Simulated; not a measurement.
# Formation energy and levels of the substitutional impurity Co_Ga in GaN (F-43m), part 2 of 2

Wanted: the transition levels of a substitutional impurity in GaN (F-43m), from a cell of 54 host atoms with 1 Ga taken out and 1 Co put in.

Place-levels on r2SCAN runs: charge-transition levels and formation energies with image-charge correction and potential alignment at the atomic sites; PAW set soft_1.

So far: Set-up; The runs of each charge state.

### 3. Levels against the band edges, r2SCAN

A charged cell interacts with its images and the background, and its potential has another zero than the host's. place-levels removes the first by a point-charge model, screened by the static dielectric constant since the ions have relaxed around the charge, and the second by comparing potentials at atoms far from the defect.

The host is a run of the defect-free crystal in the same cutoffs, grids and k-points, so that basis and sampling errors cancel in part in the differences. The host is run in a cell of 2 atoms on a matching mesh. Its band edges are searched through the zone by a band path, so the gap is smaller than, or equal to, that on the mesh. Chemical potentials are energies per atom of Ga (alpha-Ga (Cmce)) and Co (hcp), run with the same functional and cutoff.

levels.point.yaml reads:

```yaml
host:
  run: host.point.run
states: [qm2.point.run, qm2_M2.point.run, qm1_M1.point.run, qm1_M3.point.run, q0.point.run, q0_M4.point.run, q0_M2.point.run, qp1_M1.point.run, qp1_M5.point.run, qp1_M3.point.run]
geometry_from:
  qm2.point.run: qm2.relax.run
  qm2_M2.point.run: qm2_M2.relax.run
  qm1_M1.point.run: qm1_M1.relax.run
  qm1_M3.point.run: qm1_M3.relax.run
  q0.point.run: q0.relax.run
  q0_M4.point.run: q0_M4.relax.run
  q0_M2.point.run: q0_M2.relax.run
  qp1_M1.point.run: qp1_M1.relax.run
  qp1_M5.point.run: qp1_M5.relax.run
  qp1_M3.point.run: qp1_M3.relax.run
  host.point.run: host.relax.run
chemical_potentials:
  Ga:
    energy: -3790.270342
    dataset: <sha256 of the dataset>
  Co:
    energy: -5131.524454
    dataset: <sha256 of the dataset>
epsilon: 6.0
static_epsilon: 10.56
vertical:
  - { from: qm2.point.run, to: qm2.point_neutral.run }
  - { from: qm2_M2.point.run, to: qm2_M2.point_neutral.run }
  - { from: qm1_M1.point.run, to: qm1_M1.point_neutral.run }
  - { from: qm1_M3.point.run, to: qm1_M3.point_neutral.run }
  - { from: qp1_M1.point.run, to: qp1_M1.point_neutral.run }
  - { from: qp1_M5.point.run, to: qp1_M5.point_neutral.run }
  - { from: qp1_M3.point.run, to: qp1_M3.point_neutral.run }
```

The run is started by

```
$ dft place-levels levels.point.yaml -- --threads 4 --pin off --max-ram 15073MiB
```

The program printed:

```text
[... repeated set-up lines and file paths are left out, and long positions are rounded to six places ...]
(+1/0) 0.141 eV above the valence edge, 2.027 eV under the conduction edge
(0/-1) 1.296 eV above the valence edge, 0.872 eV under the conduction edge
(-1/-2) 2.168 eV above the valence edge (+3.904 eV without the band-filling correction), 0.000 eV under the conduction edge
formation energy of charge +1: +2.541 eV with the Fermi level at the valence edge
formation energy of charge 0: +2.682 eV with the Fermi level at the valence edge
formation energy of charge -1: +3.978 eV with the Fermi level at the valence edge
formation energy of charge -2: +6.146 eV with the Fermi level at the valence edge
vertical -2 to 0: no energy, since no alignment is typed
  the change from vertical[0].from (qm2.point.run) to vertical[0].to (qm2.point_neutral.run): by its potential at epsilon 6 it stands at 0.392 0.707 0.704, with an rms radius of about 2.3 Å (1.4 1.3 1.3 Å across the planes of the cell's vectors); [...]
vertical -2 to 0: no energy, since no alignment is typed
  the change from vertical[1].from (qm2_M2.point.run) to vertical[1].to (qm2_M2.point_neutral.run): by its potential at epsilon 6 it stands at 0.392 0.708 0.710, with an rms radius of about 2.2 Å (1.3 1.3 1.3 Å across the planes of the cell's vectors); [...]
vertical -1 to 0: no energy, since no alignment is typed
  the change from vertical[2].from (qm1_M1.point.run) to vertical[2].to (qm1_M1.point_neutral.run): by its potential at epsilon 6 it stands at 0.394 0.715 0.715, with an rms radius of about 1.8 Å (0.9 1.1 1.1 Å across the planes of the cell's vectors); [...]
vertical -1 to 0: no energy, since no alignment is typed
  the change from vertical[3].from (qm1_M3.point.run) to vertical[3].to (qm1_M3.point_neutral.run): by its potential at epsilon 6 it stands at 0.390 0.723 0.724, with an rms radius of about 1.9 Å (1.1 1.1 1.1 Å across the planes of the cell's vectors); [...]
vertical +1 to 0: no energy, since no alignment is typed
  the change from vertical[4].from (qp1_M1.point.run) to vertical[4].to (qp1_M1.point_neutral.run): by its potential at epsilon 6 it stands at 0.382 0.716 0.715, with an rms radius of about 2.0 Å (1.1 1.2 1.2 Å across the planes of the cell's vectors); [...]
vertical +1 to 0: no energy, since no alignment is typed
  the change from vertical[5].from (qp1_M5.point.run) to vertical[5].to (qp1_M5.point_neutral.run): by its potential at epsilon 6 it stands at 0.354 0.686 0.685, with an rms radius of about 1.4 Å (0.8 0.8 0.8 Å across the planes of the cell's vectors); [...]
vertical +1 to 0: no energy, since no alignment is typed
  the change from vertical[6].from (qp1_M3.point.run) to vertical[6].to (qp1_M3.point_neutral.run): by its potential at epsilon 6 it stands at 0.365 0.697 0.694, with an rms radius of about 2.2 Å (1.3 1.3 1.4 Å across the planes of the cell's vectors); [...]
  edges by r2scan, gap 2.168 eV; the host is sampled to repeats of 19.08 Å
  the defect's cells are sampled to repeats of 19.08 Å, like sampling
  charge +1: -114110.3213 eV with its correction of +0.213 eV, at epsilon 10.56, aligned at sites: -0.0182 eV, mean over 19 atomic sites at or beyond 4.77 Å from the defect at [0.3333, 0.6667, 0.6667], with +0.000000 for the charge's moments and without [...]
  charge 0: +0.000 eV for its dipole among its images, +0.000 omitted
  charge -1: -114089.9850 eV with its correction of +0.196 eV, at epsilon 10.56, aligned at sites: +0.0357 eV, mean over 19 atomic sites at or beyond 4.77 Å from the defect at [0.3333, 0.6667, 0.6667], with +0.000000 for the charge's moments and without [...]
  charge -2: -114076.6310 eV with its correction of +0.760 eV, at epsilon 10.56, aligned at sites: +0.0833 eV, mean over 19 atomic sites at or beyond 4.77 Å from the defect at [0.3333, 0.6667, 0.6667], with +0.000000 for the charge's moments and without [...]
  charge +1: states[7] (qp1_M1.point.run) stands 0.080 eV higher, with a moment of 1.00 μB against 5.00
  charge +1: states[9] (qp1_M3.point.run) stands 0.153 eV higher, with a moment of 3.00 μB against 5.00
  charge 0: states[6] (q0_M2.point.run) stands 0.333 eV higher, with a moment of 2.00 μB against 4.00
  charge 0: states[4] (q0.point.run) stands 1.374 eV higher, with a moment of 0.00 μB against 4.00
  charge -1: states[2] (qm1_M1.point.run) stands 0.867 eV higher, with a moment of 1.00 μB against 3.00
  charge -2: states[0] (qm2.point.run) stands 1.612 eV higher, with a moment of 0.00 μB against 2.00
  of states[8] (qp1_M5.point.run): its alignment with the host at atomic sites is doubtful: the mean over the far sites moves by -0.1116 eV from their farther parts to their nearer, more than 0.05 eV. [...]
  of states[5] (q0_M4.point.run): stability_check_not_made
  of states[3] (qm1_M3.point.run): its alignment with the host at atomic sites is doubtful: the mean over the far sites moves by +0.1174 eV from their farther parts to their nearer, more than 0.05 eV. [...]
  of states[1] (qm2_M2.point.run): it parts from the run that its charge is read beside by 2 carriers, of which the mean alone is read, by its potential at epsilon 6, taken for that of held ions (one typed too small widens it): that is narrow, but one of them [...]
  of states[7] (qp1_M1.point.run): its alignment with the host at atomic sites is doubtful: the mean over the far sites moves by -0.1784 eV from their farther parts to their nearer, more than 0.05 eV. [...]
  of states[9] (qp1_M3.point.run): it parts from the run at its places by a charge that spreads by about 1.4 Å along one vector (1.3 Å or more is wide), by its potential at epsilon 6, taken for that of held ions (one typed too small widens it), where the cell [...]
  of states[6] (q0_M2.point.run): band_overlap_at_count; stability_check_not_made; of the run under geometry_from: band_overlap_at_count
  of states[4] (q0.point.run): its alignment with the host at atomic sites is doubtful: the mean over the far sites moves by -0.0537 eV from their farther parts to their nearer, more than 0.05 eV. [...]
  of states[2] (qm1_M1.point.run): its alignment with the host at atomic sites is doubtful: the mean over the far sites moves by +0.1140 eV from their farther parts to their nearer, more than 0.05 eV. [...]
  of states[0] (qm2.point.run): it parts from the run at its places by a charge that spreads by about 1.4 Å along one vector (1.3 Å or more is wide), by its potential at epsilon 6, taken for that of held ions (one typed too small widens it), where the cell [...]
  of vertical[0].from (qm2.point.run): it parts from the run at its places by a charge that spreads by about 1.4 Å along one vector (1.3 Å or more is wide), by its potential at epsilon 6, taken for that of held ions (one typed too small widens it), where the [...]
  of vertical[1].from (qm2_M2.point.run): stability_check_not_made; [...]
  of vertical[2].from (qm1_M1.point.run): stability_check_not_made
  of vertical[3].from (qm1_M3.point.run): stability_check_not_made
  of vertical[4].from (qp1_M1.point.run): stability_check_not_made
  of vertical[5].from (qp1_M5.point.run): stability_check_not_made
  of vertical[6].from (qp1_M3.point.run): band_overlap_at_count; stability_check_not_made; of the run under geometry_from: band_overlap_at_count; [...]
```

The job ended after 1.1 s (4 threads of Arm Neoverse V1, shared host).

Levels between the charges placed, in eV above the valence top:

```csv
,gap (eV),(+1/0),(0/−1),(−1/−2)
r2SCAN,2.17,0.14,1.30,2.17
```

Corrections by state:

```csv
charge,moment (μB),image terms and alignment (eV),band filling (eV),ε used,"over the lowest of its charge, as the program ranks them, band filling apart (eV)"
+1,5.0,0.213,-,10.56,0.000
0,4.0,0.000,-,-,0.000
−1,3.0,0.196,-,10.56,0.000
−2,2.0,0.760,-1.736,10.56,0.000
+1,1.0,0.177,-,10.56,0.080
+1,3.0,0.176,-,10.56,0.153
0,2.0,0.000,-,-,0.333
0,0.0,0.000,-,-,1.374
−1,1.0,0.199,-,10.56,0.867
−2,0.0,0.753,-,10.56,1.612
```

The charged structures listed were also run neutral, and place-levels reads from each pair, by the potential or the spins, how wide the charge is by which they differ; that can be the carrier of either run.

```csv
charge,rms radius (Å),spread where it is widest against the cell (Å),wide from (Å),reading
+1,1.4,0.83,1.35,narrow
−1,1.9,1.12,1.35,narrow
−2,2.2,1.27,1.35,narrow
```

The neutral runs of these pairs need not share the spin of the lowest neutral state, and very wide values only mean spread over the cell.

From the program's caveats on the states, each cut to its opening words:

- charge +1 (5 μB): its alignment with the host at atomic sites is doubtful: the mean over the far sites moves by -0.1116 eV from their farther parts to their nearer, more than [...]
- charge +1 (5 μB), 0 (4 μB), −1 (3 μB), −2 (2 μB), +1 (1 μB), +1 (3 μB), 0 (2 μB), −1 (1 μB): flagged: stability check not made
- charge −1 (3 μB): its alignment with the host at atomic sites is doubtful: the mean over the far sites moves by +0.1174 eV from their farther parts to their nearer, more than [...]
- charge −2 (2 μB): it parts from the run that its charge is read beside by 2 carriers, of which the mean alone is read, by its potential at epsilon 6, taken for that of held ions [...]
- charge −2 (2 μB): a band-filling correction moves a carrier to the host's band edge, which changes its energy by -1.736 eV
- charge −2 (2 μB): its alignment with the host at atomic sites is doubtful: the mean over the far sites moves by +0.1978 eV from their farther parts to their nearer, more than [...]
- charge +1 (1 μB): its alignment with the host at atomic sites is doubtful: the mean over the far sites moves by -0.1784 eV from their farther parts to their nearer, more than [...]
- charge +1 (3 μB), −2: it parts from the run at its places by a charge that spreads by about 1.4 Å along one vector (1.3 Å or more is wide), by its potential at epsilon 6, taken for [...]
- charge +1 (3 μB): its alignment with the host at atomic sites is doubtful: the mean over the far sites moves by -0.1355 eV from their farther parts to their nearer, more than [...]
- charge +1 (3 μB), 0 (2 μB): filled levels lie above empty ones at the fixed electron count
- charge 0: its alignment with the host at atomic sites is doubtful: the mean over the far sites moves by -0.0537 eV from their farther parts to their nearer, more than [...]
- charge −1 (1 μB): its alignment with the host at atomic sites is doubtful: the mean over the far sites moves by +0.1140 eV from their farther parts to their nearer, more than [...]
- charge −2: its alignment with the host at atomic sites is doubtful: the mean over the far sites moves by +0.1604 eV from their farther parts to their nearer, more than [...]

The host's formation energy from the elements is -0.646 eV per atom; it sets how far the chemical potentials can move.

Limit set by the element alone; other compounds of these elements are not counted. Chemical potentials from the elements' reference states: Ga 0.00 eV, N -1.29 eV, Co 0.00 eV. Formation energy by charge state (Ga-rich; gap 2.17 eV):

```csv
charge,at valence top (eV),at conduction bottom (eV),correction included (eV)
+1,2.54,4.71,0.21
0,2.68,2.68,0.00
−1,3.98,1.81,0.20
−2,6.15,1.81,-0.98
```

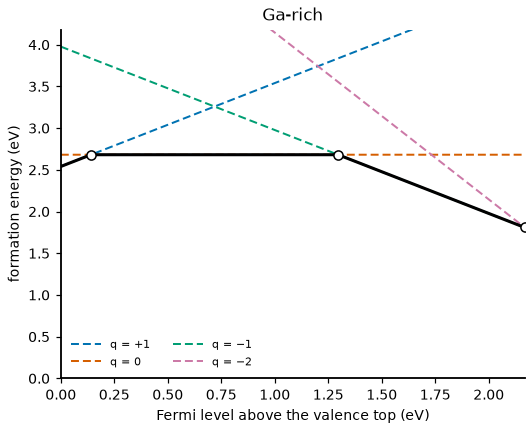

Formation energy against Fermi level; the thick line follows the lowest charge state and circles mark the transition levels.

Limit set by the element alone; other compounds of these elements are not counted. Chemical potentials from the elements' reference states: N 0.00 eV, Ga -1.29 eV, Co 0.00 eV. Formation energy by charge state (N-rich; gap 2.17 eV):

| charge | at valence top (eV) | at conduction bottom (eV) | correction included (eV) |
| --- | --- | --- | --- |
| +1 | 1.25 | 3.42 | 0.21 |
| 0 | 1.39 | 1.39 | 0.00 |
| −1 | 2.69 | 0.52 | 0.20 |
| −2 | 4.85 | 0.52 | -0.98 |

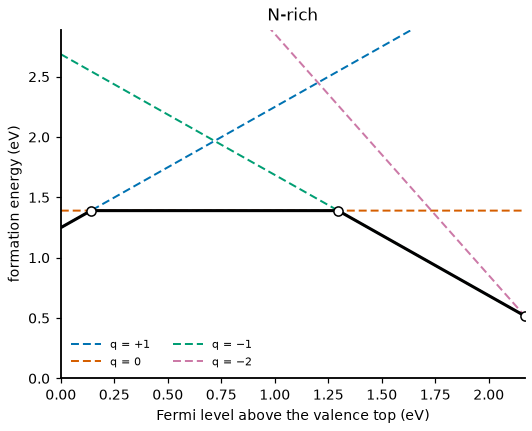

Formation energy against Fermi level; the thick line follows the lowest charge state and circles mark the transition levels.

### 4. Summary of results

| Property | Result |
| --- | --- |
| gap of the host | 2.17 eV (r2SCAN) |
| level (plus 1/0) | 0.14 eV above the valence top |
| level (0/minus 1) | 1.30 eV above the valence top |
| level (minus 1/minus 2) | 2.17 eV above the valence top, at the conduction bottom (3.90 eV above the valence top without the band-filling term) |
| lowest of the charges placed, just above the valence top (0.02 eV) | +1 |
| lowest of the charges placed, just below the conduction bottom (0.02 eV) | −1 |
| lowest formation energy at mid-gap of the charges run, Ga-rich | 2.68 eV |
| lowest formation energy at mid-gap of the charges run, N-rich | 1.39 eV |

**Reading.** Of the charges placed (−2, −1, 0 and +1), the lowest changes at 0.14 eV (+1/0) and 1.30 eV (0/−1) above the valence top, in a gap of 2.17 eV. (+1/0) lies nearer to a band edge than the share of the finite-size correction in it (0.21 eV), and that correction holds for a localised charge alone. (+1/0) lies 0.14 eV from a band edge, less than the doubt on such levels. Charges above +1 were not placed, so these runs say nothing of levels that involve them. States placed: +1 at 5 μB, 1 μB and 3 μB; 0 at 4 μB, 2 μB and 0 μB; −1 at 3 μB and 1 μB; −2 at 2 μB and 0 μB. Other spin states or structures, where not listed, weren't placed. The program finds carriers beyond a band edge of the host and adds a band-filling term at charge −2 (-1.74 eV); steps to such a charge show no bound level, and a defect level inside a band would be read the same way. Co is taken at its element; compounds, which aren't counted here, bound the chemical potentials and would shift these formation energies. The program doubts the alignment of potentials for at least one state, a sign that the cell is small. Limits: r2SCAN makes the gap too small and tends to spread out bound carriers; where a gas molecule sets a chemical potential or the host's formation energy, its binding is uncorrected.

[Logs are printed without paths, hosts, clocks, repeated set-up lines and the standing remarks that a program may print on its own settings, such as how far it seeks lower states.]

[Hosts, paths, dates, database ids (printed as entryN), source tags and the programs' standing remarks are cut or masked in the printed files.]

[Where a table of states has a column of steps, it counts the stored structures, which are thinned; the runs took as many ionic steps or more.]

[A defect's name tells the site on which it was built; relaxed atoms can leave that site.]

[For some hosts the program warned that the k-mesh of the response run may be too coarse for force constants and the static dielectric constant; such warnings are not shown here.]
